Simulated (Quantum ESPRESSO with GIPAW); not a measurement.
# ¹⁵N powder pattern of Li₁₄P₂N₆O₃ at rest

Li₁₄P₂N₆O₃, trigonal, space group P3̄ (No. 147). The magnetic shielding tensors come from a GIPAW calculation (PBEsol, Quantum ESPRESSO), after the atoms had been relaxed in the given cell. The plot shows what the N site would give in a powder that doesn't spin, from the shielding tensor alone; couplings to other nuclei are left out, and 0.78 ppm of broadening is added. No reference line is used, so all values count from the isotropic shift.

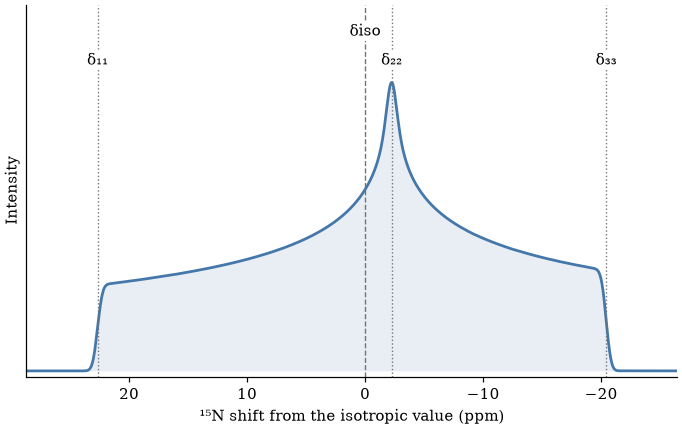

## Questions

1. At which shifts do the tensor's principal values lie?
2. Where would the line stand under fast magic-angle spinning?
3. How large is the span?

## Answers

1. 22.7, −2.2 and −20.4 ppm: the two ends and the peak between them.
2. At zero, their mean.
3. 43.1 ppm.

Each N atom has one P and six Li at 1.64 to 2.15 Å.

Wall times in the study that this comes from, which may hold more runs than are used here (PBEsol, Li14P2N6O3, 25 atoms, k-mesh 3×3×2, cutoff 40 Ry), all on 4 MPI ranks of Arm Neoverse V1, shared host:

| program | run | wall time |
| --- | --- | --- |
| Quantum ESPRESSO's pw.x | SCF | 73 s |
| Quantum ESPRESSO's gipaw.x | NMR shieldings | 16 min |

Each time is that of one step. Some steps read the files of earlier runs, which need not all be listed here.

[This study's Quantum ESPRESSO runs used a patched development version (8.0dev).]
